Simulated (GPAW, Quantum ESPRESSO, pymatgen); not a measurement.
# GePt: relaxed cells against the measured structure

A determination of GePt (Acta Crystallographica B (24,1968-38,1982) 29 1991 1973; from the Crystallography Open Database) has the symmetry Pnma by its coordinates and, in the standard setting, a = 5.7190 Å, b = 3.6970 Å, c = 6.0840 Å; the temperature isn't stated. Of 1 other database entry left by a screen for date, conditions and known doubts (one for each paper, copies merged, outliers from papers on other subjects dropped), 1 agrees within 0.3 % on the edges; its volume differs by +0.4 %. The paper may order the axes otherwise. The calculations give a static lattice, without the thermal and zero-point expansion that the measured cell holds, so a cell somewhat smaller than measured can be the better one. How near does each level of theory come, and at what cost?

Method: plane-wave DFT, scalar-relativistic, without spin-orbit coupling; levels PBE, PBEsol and LDA, program as each step says, in Quantum ESPRESSO 7.5.

## (1) The structure

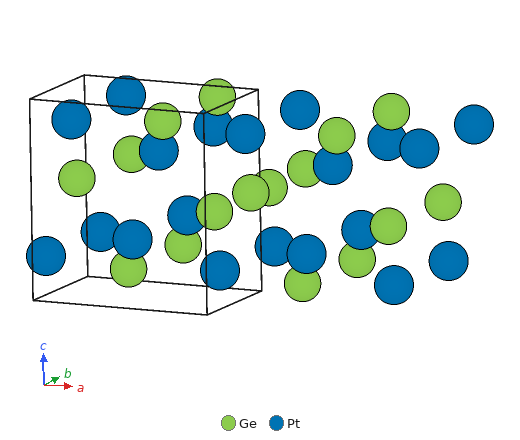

Start, viewed slightly off an axis; germanium green, platinum blue. 2×2×1 cells are drawn. Some periodic images of atoms are drawn too.

## (2) PBE, the base run (Quantum ESPRESSO, GBRV 1.5 ultrasoft)

PBE is the base level; it sets the cell against which the other runs are read. The cutoff is 544 eV.

Input file pw.in:

```
&control
  calculation = 'vc-relax'
  pseudo_dir = './'
  outdir = './tmp'
  disk_io = 'none'
  tstress = .true.
  tprnfor = .true.
  forc_conv_thr = 3.89e-04
  etot_conv_thr = 1.0e-4
  nstep = 60
/
&system
  ibrav = 0
  nat = 8
  ntyp = 2
  ecutwfc = 40
  ecutrho = 240
  occupations = 'smearing'
  smearing = 'fd'
  degauss = 0.00367
/
&electrons
  conv_thr = 4.0e-08
  mixing_beta = 0.4
  electron_maxstep = 120
/
&ions
/
&cell
  press_conv_thr = 0.15
/
ATOMIC_SPECIES
  Ge 72.630 ge_pbe_v1.4.uspp.F.UPF
  Pt 195.084 pt_pbe_v1.4.uspp.F.UPF
CELL_PARAMETERS angstrom
  5.71900000 0.00000000 0.00000000
  0.00000000 3.69700000 0.00000000
  0.00000000 0.00000000 6.08400000
ATOMIC_POSITIONS crystal
  Ge 0.18500000 0.25000000 0.59000000
  Ge 0.31500000 0.75000000 0.09000000
  Ge 0.68500000 0.25000000 0.91000000
  Ge 0.81500000 0.75000000 0.41000000
  Pt 0.99950000 0.25000000 0.19080000
  Pt 0.50050000 0.75000000 0.69080000
  Pt 0.49950000 0.25000000 0.30920000
  Pt 0.00050000 0.75000000 0.80920000
K_POINTS automatic
  6 9 6 0 0 0
```

Launch:

```sh
> OMP_NUM_THREADS=1 mpirun -n 8 pw.x -nk 8 -in pw.in > pw.x.log
```

What it wrote:

```text
Program PWSCF v.7.5 starts

     This program is part of the open-source Quantum ESPRESSO suite
     for quantum simulation of materials; please cite
         "P. Giannozzi et al., J. Phys.:Condens. Matter 21 395502 (2009);
         "P. Giannozzi et al., J. Phys.:Condens. Matter 29 465901 (2017);
         "P. Giannozzi et al., J. Chem. Phys. 152 154105 (2020);
          URL
     in publications or presentations arising from this work. More details at

     Parallel version (MPI & OpenMP), running on       8 processor cores
     Number of MPI processes:                 8
     Threads/MPI process:                     1

     MPI processes distributed on     1 nodes
     158085 MiB available memory on the printing compute node when the environment starts

     Current dimensions of program PWSCF are:
     Max number of different atomic species (ntypx) = 10
     Max number of k-points (npk) =  40000
     Max angular momentum in pseudopotentials (lmaxx) =  4
     Message from routine setup:
     using ibrav=0 with symmetry is DISCOURAGED, use correct ibrav instead

     K-points division:     npool     =       8
     Subspace diagonalization in iterative solution of the eigenvalue problem:
     a serial algorithm will be used

     G-vector sticks info
     --------------------
     sticks:   dense  smooth     PW     G-vecs:    dense   smooth      PW
     Sum        1443     959    281                54555    29653    4781

     Using Slab Decomposition

     bravais-lattice index     =            0
     lattice parameter (alat)  =      10.8073  a.u.
     unit-cell volume          =     868.0712 (a.u.)^3
     number of atoms/cell      =            8
     number of atomic types    =            2
     number of electrons       =       120.00
     number of Kohn-Sham states=           72
     kinetic-energy cutoff     =      40.0000  Ry
     charge density cutoff     =     240.0000  Ry
     scf convergence threshold =      4.0E-08
     mixing beta               =       0.4000
     number of iterations used =            8  plain     mixing
     energy convergence thresh.=      1.0E-04
     force convergence thresh. =      3.9E-04
     press convergence thresh. =      1.5E-01
     Exchange-correlation=  SLA  PW   PBX  PBC
                           (   1   4   3   4   0   0   0)
     nstep                     =           60

     celldm(1)=  10.807344  celldm(2)=   0.000000  celldm(3)=   0.000000
     celldm(4)=   0.000000  celldm(5)=   0.000000  celldm(6)=   0.000000

     crystal axes: (cart. coord. in units of alat)
               a(1) = (   1.000000   0.000000   0.000000 )
               a(2) = (   0.000000   0.646442   0.000000 )
               a(3) = (   0.000000   0.000000   1.063822 )

     reciprocal axes: (cart. coord. in units 2 pi/alat)
               b(1) = (  1.000000  0.000000  0.000000 )
               b(2) = (  0.000000  1.546930  0.000000 )
               b(3) = (  0.000000  0.000000  0.940007 )

     PseudoPot. # 1 for Ge read from file:
     ./ge_pbe_v1.4.uspp.F.UPF
     Pseudo is Ultrasoft + core correction, Zval = 14.0
     Generated by new atomic code, or converted to UPF format
     Using radial grid of  873 points,  6 beta functions with:
                l(1) =   0
                l(2) =   0
                l(3) =   1
                l(4) =   1
                l(5) =   2
                l(6) =   2
     Q(r) pseudized with  8 coefficients,  rinner =    1.400   1.400   1.400
                                                       1.400   1.400

     PseudoPot. # 2 for Pt read from file:
     ./pt_pbe_v1.4.uspp.F.UPF
     Pseudo is Ultrasoft + core correction, Zval = 16.0
     Generated by new atomic code, or converted to UPF format
     Using radial grid of  985 points,  6 beta functions with:
                l(1) =   0
                l(2) =   0
                l(3) =   1
                l(4) =   1
[...]
Q(r) pseudized with  8 coefficients,  rinner =    1.300   1.300   1.300
                                                       1.300   1.300

     atomic species   valence    mass     pseudopotential
     Ge               14.00    72.63000     Ge( 1.00)
     Pt               16.00   195.08400     Pt( 1.00)

      8 Sym. Ops., with inversion, found ( 6 have fractional translation)

   Cartesian axes

     site n.     atom                  positions (alat units)
         1        Ge     tau(   1) = (   0.1850000   0.1616104   0.6276552  )
         2        Ge     tau(   2) = (   0.3150000   0.4848313   0.0957440  )
         3        Ge     tau(   3) = (   0.6850000   0.1616104   0.9680783  )
         4        Ge     tau(   4) = (   0.8150000   0.4848313   0.4361672  )
         5        Pt     tau(   5) = (   0.9995000   0.1616104   0.2029773  )
         6        Pt     tau(   6) = (   0.5005000   0.4848313   0.7348885  )
         7        Pt     tau(   7) = (   0.4995000   0.1616104   0.3289339  )
         8        Pt     tau(   8) = (   0.0005000   0.4848313   0.8608450  )

     number of k points=    80  Fermi-Dirac smearing, width (Ry)=  0.0037
     [... k-point list left out ...]

     Dense  grid:    54555 G-vectors     FFT dimensions: (  54,  36,  60)

     Smooth grid:    29653 G-vectors     FFT dimensions: (  48,  30,  48)

[...]
./ge_pbe_v1.4.uspp.F.UPF
     Pseudo is Ultrasoft + core correction, Zval = 14.0
     Generated by new atomic code, or converted to UPF format
     Using radial grid of  873 points,  6 beta functions with:
[...]
Q(r) pseudized with  8 coefficients,  rinner =    1.400   1.400   1.400
                                                       1.400   1.400

     PseudoPot. # 2 for Pt read from file:
     ./pt_pbe_v1.4.uspp.F.UPF
     Pseudo is Ultrasoft + core correction, Zval = 16.0
     Generated by new atomic code, or converted to UPF format
     Using radial grid of  985 points,  6 beta functions with:
[...]
l(2) =   0
                l(3) =   1
                l(4) =   1
                l(5) =   2
                l(6) =   2
     Q(r) pseudized with  8 coefficients,  rinner =    1.300   1.300   1.300
                                                       1.300   1.300

     atomic species   valence    mass     pseudopotential
     Ge               14.00    72.63000     Ge( 1.00)
     Pt               16.00   195.08400     Pt( 1.00)

      8 Sym. Ops., with inversion, found ( 6 have fractional translation)

   Cartesian axes

     site n.     atom                  positions (alat units)
         1        Ge     tau(   1) = (   0.1895899   0.1636158   0.6349248  )
         2        Ge     tau(   2) = (   0.3188168   0.4908475   0.0951137  )
         3        Ge     tau(   3) = (   0.6979966   0.1636158   0.9845084  )
         4        Ge     tau(   4) = (   0.8272236   0.4908475   0.4446973  )
         5        Pt     tau(   5) = (   1.0149464   0.1636158   0.2078206  )
         6        Pt     tau(   6) = (   0.5102738   0.4908475   0.7476316  )
         7        Pt     tau(   7) = (   0.5065397   0.1636158   0.3319905  )
         8        Pt     tau(   8) = (   0.0018671   0.4908475   0.8718015  )

     number of k points=    80  Fermi-Dirac smearing, width (Ry)=  0.0037
     [... k-point list left out ...]

     Dense  grid:    56977 G-vectors     FFT dimensions: (  60,  36,  60)

     Smooth grid:    30959 G-vectors     FFT dimensions: (  48,  30,  48)

     Estimated max dynamical RAM per process >     121.91 MB

     Estimated total dynamical RAM >     877.93 MB

     Initial potential from superposition of free atoms

     starting charge     117.9965, renormalised to     120.0000

[...]
Starting wfcs are   84 randomized atomic wfcs

[...]
per-process dynamical memory:   101.8 Mb

     Self-consistent Calculation

[...]
c_bands:  2 eigenvalues not converged
[...]
total energy              =   -1697.65646851 Ry
[...]
iteration #  8     ecut=    40.00 Ry     beta= 0.40
     Davidson diagonalization with overlap
     ethr =  8.76E-09,  avg # of iterations =  2.0

[...]
total cpu time spent up to now is      431.3 secs

     total energy              =   -1697.65647126 Ry
     estimated scf accuracy    <       0.00000072 Ry

     iteration #  9     ecut=    40.00 Ry     beta= 0.40
     Davidson diagonalization with overlap
     ethr =  5.98E-10,  avg # of iterations =  2.0

[...]
total cpu time spent up to now is      435.8 secs

     total energy              =   -1697.65647150 Ry
     estimated scf accuracy    <       0.00000004 Ry

     iteration # 10     ecut=    40.00 Ry     beta= 0.40
     Davidson diagonalization with overlap
     ethr =  3.05E-11,  avg # of iterations =  3.6

     negative rho (up, down):  6.959E-01 0.000E+00

     total cpu time spent up to now is      440.6 secs

     total energy              =   -1697.65647153 Ry
     estimated scf accuracy    <          2.8E-09 Ry

     iteration # 11     ecut=    40.00 Ry     beta= 0.40
     Davidson diagonalization with overlap
     ethr =  2.37E-12,  avg # of iterations =  2.8

     negative rho (up, down):  6.959E-01 0.000E+00

     total cpu time spent up to now is      445.2 secs

     total energy              =   -1697.65647154 Ry
     estimated scf accuracy    <          4.5E-10 Ry

     iteration # 12     ecut=    40.00 Ry     beta= 0.40
     Davidson diagonalization with overlap
     ethr =  3.73E-13,  avg # of iterations =  2.0

     negative rho (up, down):  6.959E-01 0.000E+00

     total cpu time spent up to now is      450.0 secs

     End of self-consistent calculation
     [... eigenvalues left out ...]
     the Fermi energy is    16.5781 ev

!    total energy              =   -1697.65647155 Ry
     estimated scf accuracy    <          1.1E-11 Ry
     smearing contrib. (-TS)   =      -0.00122451 Ry
     internal energy E=F+TS    =   -1697.65524704 Ry

     The total energy is F=E-TS. E is the sum of the following terms:
     one-electron contribution =    -581.73796937 Ry
     hartree contribution      =     401.76207068 Ry
     xc contribution           =    -461.21082227 Ry
     ewald contribution        =   -1056.46852608 Ry

     convergence has been achieved in  12 iterations

     negative rho (up, down):  6.959E-01 0.000E+00

     Forces acting on atoms (cartesian axes, Ry/au):

[...]
atom    4 type  1   force =    -0.00002177    0.00000000    0.00014700
     atom    5 type  2   force =     0.00005103    0.00000000   -0.00005360
     atom    6 type  2   force =    -0.00005103    0.00000000   -0.00005360
     atom    7 type  2   force =     0.00005103   -0.00000000    0.00005360
     atom    8 type  2   force =    -0.00005103    0.00000000    0.00005360

     Total force =     0.000332     Total SCF correction =     0.000012

     Computing stress (Cartesian axis) and pressure

     negative rho (up, down):  6.959E-01 0.000E+00
          total   stress  (Ry/bohr**3)                   (kbar)     P=       -0.29
  -0.00000200   0.00000000   0.00000000           -0.29        0.00        0.00
   0.00000000  -0.00000162   0.00000000            0.00       -0.24        0.00
   0.00000000   0.00000000  -0.00000238            0.00        0.00       -0.35

     Message from routine punch:
     Nothing written, as per user request (disk_io='none')

     [... timings left out ...]
=------------------------------------------------------------------------------=
   JOB DONE.
=------------------------------------------------------------------------------=
```

Run time: 7.6 min. Hardware: 8 MPI ranks of Arm Neoverse V2, shared host; peak memory 1.2 GiB; 60 min of CPU time.

The steps of the relaxation:

```tsv
step	energy less that of the first step (eV)	largest force (eV/Å)	volume (Å³)
1	0.0000	0.0950	128.63
2	-0.1231	0.0725	133.62
3	-0.1249	0.0646	134.09
4	-0.1261	0.0538	134.38
5	-0.1271	0.0320	134.50
6	-0.1277	0.0137	134.45
7	-0.1279	0.0111	134.37
8	-0.1281	0.0091	134.31
9	-0.1281	0.0083	134.33
10	-0.1281	0.0052	134.36
11	-0.1281	0.0035	134.39
12	-0.1451	0.0038	134.39
```

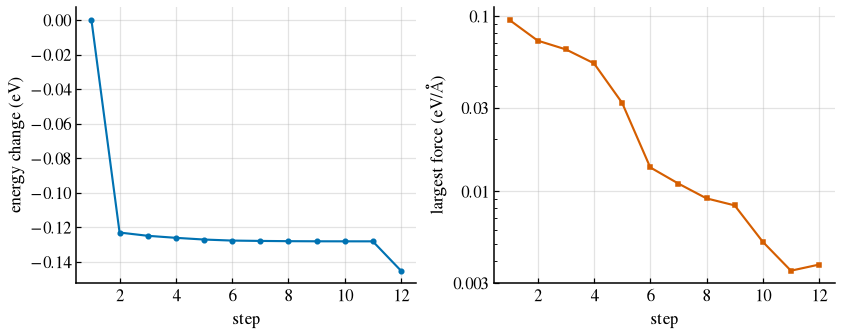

Energy and largest force along the relaxation.

```tsv
conventional cell, symmetrised	before	after	change
a (Å)	5.719	5.815	+1.7 %
b (Å)	3.697	3.743	+1.2 %
c (Å)	6.084	6.174	+1.5 %
volume (Å³/atom)	16.08	16.80	+4.5 %
```

The atoms that moved most (Å, as changes of fractional coordinates times the final cell):

```tsv
atom	dx	dy	dz	length
Ge4	-0.008	0.000	0.012	0.014
Ge2	-0.008	0.000	-0.012	0.014
Ge1	0.008	0.000	-0.012	0.014
Ge3	0.008	0.000	0.012	0.014
Pt5	-0.008	0.000	0.010	0.013
Pt6	0.008	0.000	0.010	0.013
Pt8	0.008	0.000	-0.010	0.013
Pt7	-0.008	0.000	-0.010	0.013
```

The relaxed structure:

```xyz
8
Lattice="5.8152 0.0000 0.0000 0.0000 3.7429 0.0000 0.0000 0.0000 6.1744" Properties=species:S:1:pos:R:3 pbc="T T T"
Ge    1.0843    0.9357    3.6311
Ge    1.8233    2.8072    0.5440
Ge    3.9918    0.9357    5.6304
Ge    4.7309    2.8072    2.5432
Pt    5.8045    0.9357    1.1885
Pt    2.9183    2.8072    4.2757
Pt    2.8969    0.9357    1.8987
Pt    0.0107    2.8072    4.9858
```

Quantum ESPRESSO ends a cell relaxation with one calculation on a basis chosen anew, whose energy isn't comparable with those of the walk. The program keeps the symmetry of the start, so no distortion to lower symmetry was tested.

Conventional cell: a = 5.8152 Å (+1.68 %), b = 3.7429 Å (+1.24 %), c = 6.1744 Å (+1.49 %); volume 16.798 Å³ an atom.

PBE: volume error +4.5 %.

## (3) PBEsol

PBEsol weakens the gradient correction of PBE to suit densely packed solids, so it should fall between LDA and PBE.

pw.in: that of step 2 with these lines changed.

```diff
@@ -32,4 +32,4 @@
 ATOMIC_SPECIES
-  Ge 72.630 ge_pbe_v1.4.uspp.F.UPF
-  Pt 195.084 pt_pbe_v1.4.uspp.F.UPF
+  Ge 72.630 ge_pbesol_v1.4.uspp.F.UPF
+  Pt 195.084 pt_pbesol_v1.4.uspp.F.UPF
 CELL_PARAMETERS angstrom
```

What it wrote:

```text
[banner, memory and clock lines left out]
Program PWSCF v.7.5 starts

          URL

     Message from routine setup:
     using ibrav=0 with symmetry is DISCOURAGED, use correct ibrav instead

     G-vector sticks info

     bravais-lattice index     =            0
     lattice parameter (alat)  =      10.8073  a.u.
     unit-cell volume          =     868.0712 (a.u.)^3
     number of atoms/cell      =            8
[...]
Computing stress (Cartesian axis) and pressure

     negative rho (up, down):  6.885E-01 0.000E+00
          total   stress  (Ry/bohr**3)                   (kbar)     P=       -0.13
[...]
0.00000000  -0.00000106   0.00000000            0.00       -0.16        0.00
   0.00000000   0.00000000  -0.00000097            0.00        0.00       -0.14

     Message from routine punch:
     Nothing written, as per user request (disk_io='none')

     [... timings left out ...]
[key lines of the parts left out:]
!    total energy              =   -1695.27015272 Ry
the Fermi energy is    17.3983 ev
convergence has been achieved in  11 iterations
```

Run time: 5.8 min. Hardware: 8 MPI ranks; peak memory 1.2 GiB; 46 min of CPU time.

Conventional cell: a = 5.7253 Å (+0.11 %), b = 3.7013 Å (+0.12 %), c = 6.0798 Å (-0.07 %); volume 16.105 Å³ an atom.

PBEsol: volume error +0.2 %, against +4.5 % for PBE; the edges move by 1.54 % at most.

(Part 1 of 2 ends here.)

[Logs are printed without paths, hosts, clocks, repeated set-up lines and the standing remarks that a program may print on its own settings, such as how far it seeks lower states.]

[Hosts, paths, dates, database ids (printed as entryN), source tags and the programs' standing remarks are cut or masked in the printed files.]

[Quantum ESPRESSO's closing line is left out.]
